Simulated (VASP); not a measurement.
# Band edges against the vacuum: H-terminated Si(111), part 3 of 3

Aim: ionisation energy and electron affinity of H-terminated Si(111), from a slab and a bulk run lined up through core potentials.

VASP 6.6.1, plane waves and PAW; the level of theory is named at each step.

So far, gap on the k-mesh (eV): step 3 (band edges of the bulk) 0.614.

## (5) Vacuum level and density of states

Level of this step: PBE; plane waves and PAW (Si, H) (VASP).

A static run writes the electrostatic potential without exchange and correlation (LVHAR), which is flat in the vacuum and gives the level to count from. The dipole correction cancels the field that unlike faces would set up across the vacuum.

The input, INCAR:

```
SYSTEM = Si10H
PREC = Normal
ENCUT = 320
EDIFF = 1E-06
NELM = 120
ISMEAR = 0
SIGMA = 0.03
LREAL = Auto
ALGO = Fast
GGA = PE
NBANDS = 63
LORBIT = 11
LWAVE = .FALSE.
LCHARG = .TRUE.
KPAR = 4
IDIPOL = 3
LDIPOL = .TRUE.
DIPOL = 0.5 0.5 0.5
LVHAR = .TRUE.
LVACPOTAV = .TRUE.
NEDOS = 1500
```

The input, POSCAR:

```
Si10H
1.0
    3.8669468306      0.0000000000      0.0000000000
    1.9334734153      3.3488741904      0.0000000000
    0.0000000000      0.0000000000     48.1454770087
Si H
20 2
Direct
    0.6666666700      0.6666666700      0.1971358404
    0.0000000000      0.0000000000      0.2130217003
    0.0000000000      0.0000000000      0.2622332925
    0.3333333300      0.3333333300      0.2786434692
    0.3333333300      0.3333333300      0.3278688289
    0.6666666700      0.6666666700      0.3442319979
    0.6666666700      0.6666666700      0.3934418841
    0.0000000000      0.0000000000      0.4098386964
    0.0000000000      0.0000000000      0.4590031846
    0.3333333300      0.3333333300      0.4754324057
    0.3333333300      0.3333333300      0.5245675943
    0.6666666700      0.6666666700      0.5409968154
    0.6666666700      0.6666666700      0.5901613036
    0.0000000000      0.0000000000      0.6065581159
    0.0000000000      0.0000000000      0.6557680021
    0.3333333300      0.3333333300      0.6721311711
    0.3333333300      0.3333333300      0.7213565308
    0.6666666700      0.6666666700      0.7377667075
    0.6666666700      0.6666666700      0.7869782997
    0.0000000000      0.0000000000      0.8028641596
    0.6666666700      0.6666666700      0.1658488446
    0.0000000000      0.0000000000      0.8341511554
```

The input, KPOINTS:

```
Automatic mesh
0
Gamma
9 9 1
0 0 0
```

The input, KPOINTS_OPT:

```
Line mode
14
Line-mode
Reciprocal
  0.00000000   0.00000000   0.00000000 GAMMA
  0.00000000  -0.50000000   0.00000000 M

  0.00000000  -0.50000000   0.00000000 M
  0.33333333  -0.33333333   0.00000000 K

  0.33333333  -0.33333333   0.00000000 K
  0.00000000   0.00000000   0.00000000 GAMMA
```

Potentials, in the order of the species: Si and H (PBE family, release 64).

Launch:

```console
> mpirun -np 4 vasp_std
```

The program printed:

```text
[... set-up lines as in an earlier step ...]
 entering main loop
       N       E                     dE             d eps       ncg     rms          rms(c)
DAV:   1     0.204037734496E+03    0.20404E+03   -0.22344E+04  1512   0.697E+02
DAV:   2    -0.961844109175E+02   -0.30022E+03   -0.28254E+03  1958   0.150E+02
DAV:   3    -0.116508694213E+03   -0.20324E+02   -0.19953E+02  1842   0.372E+01
DAV:   4    -0.117317839120E+03   -0.80914E+00   -0.80516E+00  2320   0.833E+00
DAV:   5    -0.117337413112E+03   -0.19574E-01   -0.19559E-01  2048   0.127E+00    0.160E+01
RMM:   6    -0.115782895709E+03    0.15545E+01   -0.74068E-01  1578   0.208E+00    0.966E+00
RMM:   7    -0.115048744794E+03    0.73415E+00   -0.20086E+00  1705   0.357E+00    0.734E-01
RMM:   8    -0.115051924785E+03   -0.31800E-02   -0.17454E-01  1818   0.122E+00    0.293E-01
RMM:   9    -0.115054610111E+03   -0.26853E-02   -0.43261E-02  2104   0.574E-01    0.307E-01
RMM:  10    -0.115055445590E+03   -0.83548E-03   -0.85283E-03  2277   0.249E-01    0.410E-01
RMM:  11    -0.115054459242E+03    0.98635E-03   -0.39328E-03  1783   0.156E-01    0.324E-01
RMM:  12    -0.115054544037E+03   -0.84795E-04   -0.73429E-04  2032   0.689E-02    0.321E-01
RMM:  13    -0.115054941173E+03   -0.39714E-03   -0.65942E-04  1931   0.584E-02    0.257E-01
RMM:  14    -0.115055110259E+03   -0.16909E-03   -0.17889E-04  1992   0.301E-02    0.266E-01
RMM:  15    -0.115055702951E+03   -0.59269E-03   -0.10360E-04  1851   0.245E-02    0.239E-01
RMM:  16    -0.115055858181E+03   -0.15523E-03   -0.39431E-05  1885   0.142E-02    0.231E-01
RMM:  17    -0.115055989196E+03   -0.13102E-03   -0.14003E-05  1845   0.920E-03    0.222E-01
RMM:  18    -0.115056014071E+03   -0.24875E-04   -0.42796E-06  1552   0.544E-03    0.216E-01
RMM:  19    -0.115056049026E+03   -0.34955E-04   -0.26693E-06  1479   0.385E-03    0.200E-01
RMM:  20    -0.115056057292E+03   -0.82654E-05   -0.19283E-06  1451   0.312E-03    0.187E-01
RMM:  21    -0.115056071541E+03   -0.14249E-04   -0.25516E-06  1521   0.334E-03    0.168E-01
RMM:  22    -0.115056075169E+03   -0.36288E-05   -0.29359E-06  1531   0.365E-03    0.145E-01
RMM:  23    -0.115056074051E+03    0.11188E-05   -0.23563E-06  1476   0.340E-03    0.124E-01
RMM:  24    -0.115056068326E+03    0.57242E-05   -0.50823E-06  1706   0.474E-03    0.909E-02
RMM:  25    -0.115056065920E+03    0.24062E-05   -0.16992E-06  1241   0.310E-03    0.732E-02
RMM:  26    -0.115056064859E+03    0.10608E-05   -0.27177E-06  1445   0.352E-03    0.493E-02
RMM:  27    -0.115056064007E+03    0.85267E-06   -0.27291E-06  1492   0.365E-03
 -----------------------------------------------------------------------------
|                                                                             |
|           W    W    AA    RRRRR   N    N  II  N    N   GGGG   !!!           |
|           W    W   A  A   R    R  NN   N  II  NN   N  G    G  !!!           |
|           W    W  A    A  R    R  N N  N  II  N N  N  G       !!!           |
|           W WW W  AAAAAA  RRRRR   N  N N  II  N  N N  G  GGG   !            |
|           WW  WW  A    A  R   R   N   NN  II  N   NN  G    G                |
|           W    W  A    A  R    R  N    N  II  N    N   GGGG   !!!           |
|                                                                             |
|     Did not find any points to average over, which means that no vacuum     |
|     field-free region was found. Please increase the size of  your cell     |
|     in the dimension of the dipole correction to obtain accurate            |
|     workfunction values.                                                    |
|                                                                             |
 -----------------------------------------------------------------------------

   1 F= -.11505606E+03 E0= -.11505606E+03  d E =-.101741E-10
 Start KPOINTS_OPT (optional k-point list driver)
k-point batch [1-12\42]
       N       E                     dE             ncg
DAV:   1     0.147057342704E+04   -0.67029E+04     1552
DAV:   2    -0.209836329323E+04   -0.35689E+04     1926
DAV:   3    -0.240085606885E+04   -0.30249E+03     1920
DAV:   4    -0.241345018909E+04   -0.12594E+02     2240
DAV:   5    -0.241381337008E+04   -0.36318E+00     2073
DAV:   6    -0.241382890543E+04   -0.15535E-01     2328
DAV:   7    -0.241382940816E+04   -0.50273E-03     2104
DAV:   8    -0.241382942871E+04   -0.20557E-04     2016
DAV:   9    -0.241382942992E+04   -0.12009E-05     1544
DAV:  10    -0.241382943003E+04   -0.11928E-06     1320
[...]
k-point batch [37-42\42]
       N       E                     dE             ncg
DAV:   1     0.101831391368E+05   -0.16088E+03      772
DAV:   2     0.832500696778E+04   -0.18581E+04     1011
DAV:   3     0.816853822540E+04   -0.15647E+03      969
DAV:   4     0.816068062931E+04   -0.78576E+01     1208
DAV:   5     0.816050867409E+04   -0.17196E+00     1049
DAV:   6     0.816049949268E+04   -0.91814E-02     1264
DAV:   7     0.816049932054E+04   -0.17214E-03     1041
DAV:   8     0.816049931007E+04   -0.10470E-04     1056
DAV:   9     0.816049930954E+04   -0.53457E-06      785
```

Run time: 96 s. Hardware: 4 MPI ranks of Intel Xeon 6975P-C (Granite Rapids), shared host; peak memory 1.8 GiB; 5.1 min of CPU time.

From OUTCAR (step 5):

```text
   NELECT =      82.0000    total number of electrons

 E-fermi :   2.2276

 k-point     1 :       0.0000    0.0000    0.0000
  band No.  band energies     occupation
    ...
     37       1.8750      2.00000
     38       2.0005      2.00000
     39       2.0005      2.00000
     40       2.1020      2.00000
     41       2.1020      2.00000
     42       3.6215      0.00000
     43       3.6712      0.00000
     44       3.7563      0.00000
     45       3.8692      0.00000
     46       4.0109      0.00000
    ...

  Total       -0.5068020     -0.5068020     -0.8724491     -0.0000000     -0.0000000     -0.0000000
  in kB       -1.3023460     -1.3023460     -2.2419615     -0.0000000     -0.0000000     -0.0000000
  external PRESSURE =      -1.6155511 kB  Pullay stress =       0.0000000 kB

 POSITION                                       TOTAL-FORCE (eV/Angst)
 -----------------------------------------------------------------------------------
      3.86695      2.23258      9.49120        -0.000000     -0.000000      0.026067
      0.00000      0.00000     10.25603         0.000000     -0.000000      0.003408
      0.00000      0.00000     12.62535        -0.000000      0.000000     -0.012307
      1.93347      1.11629     13.41542        -0.000000      0.000000     -0.013242
      1.93347      1.11629     15.78540        -0.000000      0.000000     -0.003609
      3.86695      2.23258     16.57321        -0.000000     -0.000000     -0.002013
      3.86695      2.23258     18.94245        -0.000000      0.000000      0.001207
      0.00000      0.00000     19.73188         0.000000     -0.000000      0.002941
      0.00000      0.00000     22.09893         0.000000      0.000000      0.002589
      1.93347      1.11629     22.88992         0.000000      0.000000      0.001804
      1.93347      1.11629     25.25556        -0.000000      0.000000     -0.001804
      3.86695      2.23258     26.04655        -0.000000      0.000000     -0.002589
      3.86695      2.23258     28.41360        -0.000000      0.000000     -0.002941
      0.00000      0.00000     29.20303        -0.000000     -0.000000     -0.001207
      0.00000      0.00000     31.57226         0.000000      0.000000      0.002013
      1.93347      1.11629     32.36008         0.000000      0.000000      0.003609
      1.93347      1.11629     34.73005         0.000000     -0.000000      0.013242
      3.86695      2.23258     35.52013         0.000000     -0.000000      0.012307
      3.86695      2.23258     37.88945        -0.000000      0.000000     -0.003408
      0.00000      0.00000     38.65428         0.000000      0.000000     -0.026067
      3.86695      2.23258      7.98487         0.000000     -0.000000      0.011715
      0.00000      0.00000     40.16061        -0.000000      0.000000     -0.011715
 -----------------------------------------------------------------------------------
    total drift:                               -0.000002     -0.000001     -0.000010

  FREE ENERGIE OF THE ION-ELECTRON SYSTEM (eV)
  ---------------------------------------------------
  free  energy   TOTEN  =      -115.0560640066 eV

  energy  without entropy=     -115.0560640066  energy(sigma->0) =     -115.05606401

 vacuum level on the upper side and lower side of the slab         6.784         6.784

[... 9 parts as in an earlier step ...]

[... 9 further parts left out ...]
```

This step gave:

```yaml
electronic_cycles: 27
fermi_energy: 2.228 eV
least_gap_on_mesh_and_path: 0.7347 eV
least_direct_gap_on_mesh_and_path: 1.519 eV
vacuum_levels: 6.784, 6.784 eV
ionisation_potentials_of_the_upper_and_lower_face: 4.682, 4.682 eV
electron_affinities_of_the_upper_and_lower_face: 3.947, 3.947 eV
```

Electronic bands along the path, in eV, zero at the valence-band top; v1 is the highest filled band, c1 the lowest empty one:

```
point     v4     v3     v2     v1    c1    c2    c3    c4
    Γ  -0.10  -0.10   0.00   0.00  1.52  1.57  1.65  1.77
    M  -1.51  -1.32  -1.31  -1.19  0.81  0.86  0.97  1.02
    K  -2.32  -2.12  -2.12  -2.12  1.77  1.78  1.78  2.18
    Γ  -0.10  -0.10   0.00   0.00  1.52  1.57  1.65  1.77
```

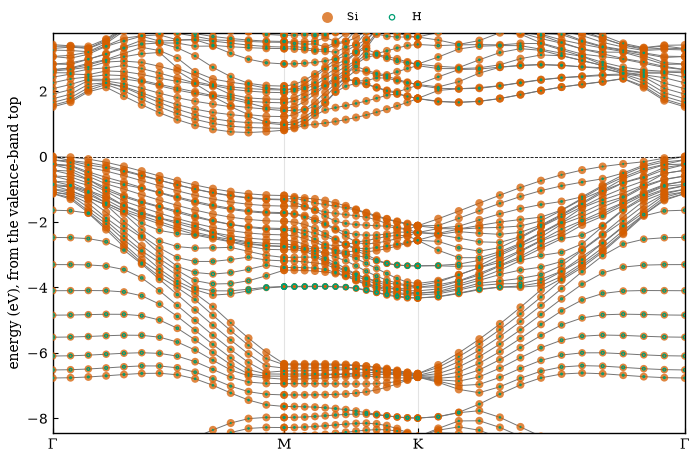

Electronic bands along the path; dots are coloured as in the legend, and their area grows with the weight.

The planar average of the electrostatic potential oscillates, so the rows of the table below give means over windows of 3.12 Å about each position, cut where the curve ends. Its maxima inside the range that stand out by 2 % of the span (Å: eV): 11.5: 1.97, 14.6: 2.00, 17.7: 1.98, 21.0: 1.98, 24.1: 1.99, 27.2: 1.98, 30.4: 1.98, 33.5: 2.00, 36.7: 1.97. Its minima: 9.9: -13.5, 13.0: -13.2, 16.2: -13.2, 19.4: -13.2, 22.5: -13.2, 25.6: -13.2, 28.8: -13.2, 32.0: -13.2, 35.1: -13.2, 38.2: -13.5.

Zero at the Fermi level. Planar average of the electrostatic potential against height; means over each step:

```
height (Å)  planar average of the electrostatic potential (eV)
      1.56                                                4.56
      4.68                                                4.56
      7.80                                                1.74
     10.92                                               -5.73
     14.04                                               -5.65
     17.16                                               -5.67
     20.28                                               -5.68
     23.40                                               -5.68
     26.52                                               -5.69
     29.64                                               -5.69
     32.76                                               -5.71
     35.88                                               -5.72
     39.00                                               -5.02
     42.12                                                4.47
     45.24                                                4.56
```

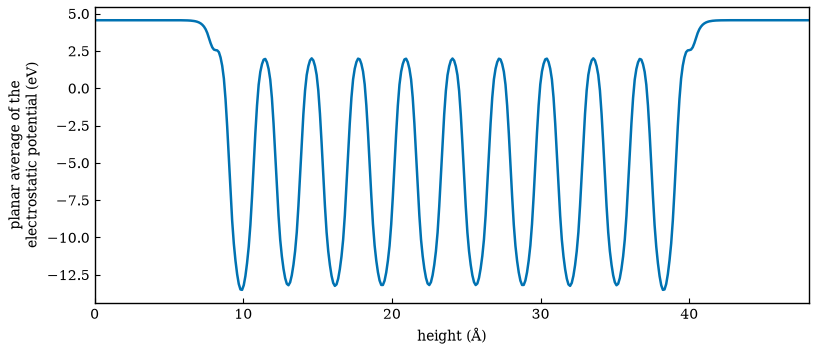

Planar average of the electrostatic potential, plotted against height.

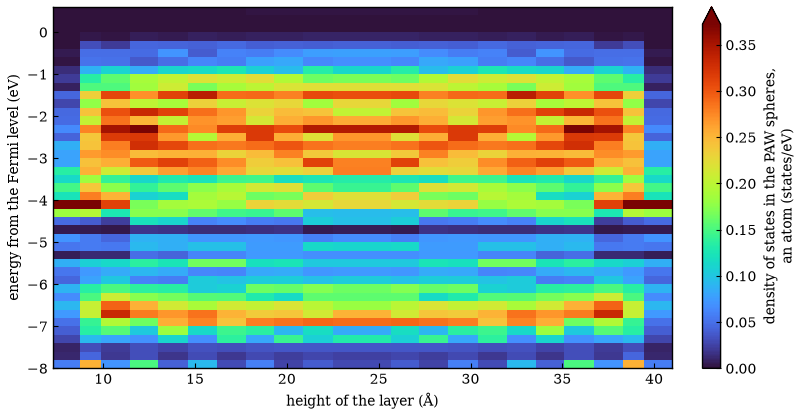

Density of states in the PAW spheres, an atom over height of the layer and energy from the Fermi level.

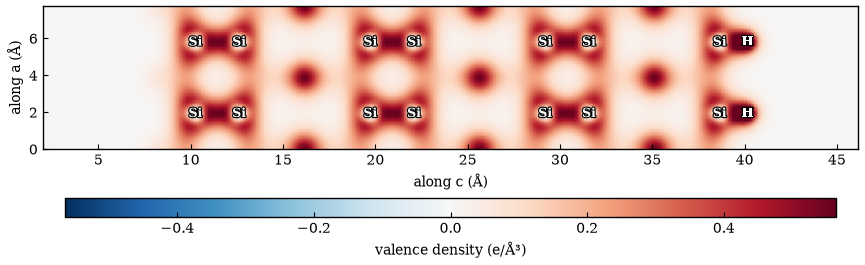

Valence density in the ca plane at fractional y = 0.000, with atoms of Si and H within 0.2 Å of it. It is the smooth field of the valence electrons, not physical close to the nuclei. The map starts off the cell's origin, so that atoms lie inside it. The far vacuum is left out of the map.

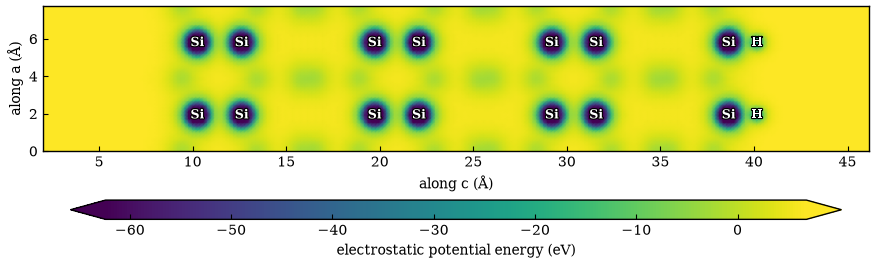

Electrostatic potential energy in the ca plane at fractional y = 0.000, with atoms of Si and H within 0.2 Å of it. With pseudopotentials it is smooth inside the atoms' cores, unlike the true potential. The map starts off the cell's origin, so that atoms lie inside it. The far vacuum is left out of the map.

The map of layer states is cut here 0.5 eV above the Fermi level, so it leaves out the states above that.

The vacuum level lies 4.68 eV above the highest filled level at the upper face; both faces agree, as the slab has next to no dipole.

The program found no field-free point at its default tolerance, but its printed level agrees with the flat part of the planar average.

## (6) Lining up bulk and slab

This step: band edges against the vacuum, PBE; plane waves and PAW (VASP 6.6.1).

No new run; the numbers come from the runs before.

Numbers from this step:

```
ionisation energy : 4.645 eV
offset spread     : 5.00e-4 eV
bulk gap          : 0.6138 eV
slab gap          : 0.7347 eV
electron affinity : 4.031 eV
```

The averaged core potentials of the four middle atoms lie -3.478 eV from those of the bulk run. The bulk valence top (5.617 eV), moved by that offset, is taken from the upper vacuum level (6.784 eV).

## (7) Outcome

| Quantity | Value |
| --- | --- |
| ionisation energy | 4.65 eV |
| electron affinity | 4.03 eV |

**Reading.** The bulk valence-band top lies 4.65 eV below the vacuum of H-terminated Si(111), and the conduction-band bottom 4.03 eV. The slab's least gap is 0.73 eV, against 0.61 eV in the bulk. Confinement widens it, surface states can narrow it, and the two gaps need not lie at the same wave vector; the faces' own affinities count to the slab's lowest empty state. The offsets of the four middle atoms spread by 0.00 eV; a shift common to all four would not show in it. The bulk edges are read on a mesh, so a band minimum between its points makes the gap too large and the affinity too small. One thickness was run. Semilocal band edges put the valence top too high and the gap too small.

Calculation against experiment:

```
                         quantity  measured              PBE
band gap (gap on the k-mesh) (eV)      1.12  0.61 (-0.51 eV)
```

Measured values from pmc:6179974 (2018).

Verdict: The band gap is off by -0.51 eV. Local and semilocal functionals usually give gaps below the measured ones. The computed gap is read on a k-mesh, which can miss the band edges. An optical gap can lie under the band gap by the exciton's binding. Zero-point and thermal motion shift the measured gap.

[Lines on the potential files, build, host, timing and source positions are cut from VASP's logs without a mark.]

[Logs are printed without paths, hosts, clocks, repeated set-up lines and the standing remarks that a program may print on its own settings, such as how far it seeks lower states.]

[Hosts, paths, dates, database ids (printed as entryN), source tags and the programs' standing remarks are cut or masked in the printed files.]

[Runs that stopped without an error message from VASP are left out.]

[In band tables of VASP the shares of atoms and orbitals are scaled to a sum of 1 inside the atoms' spheres.]
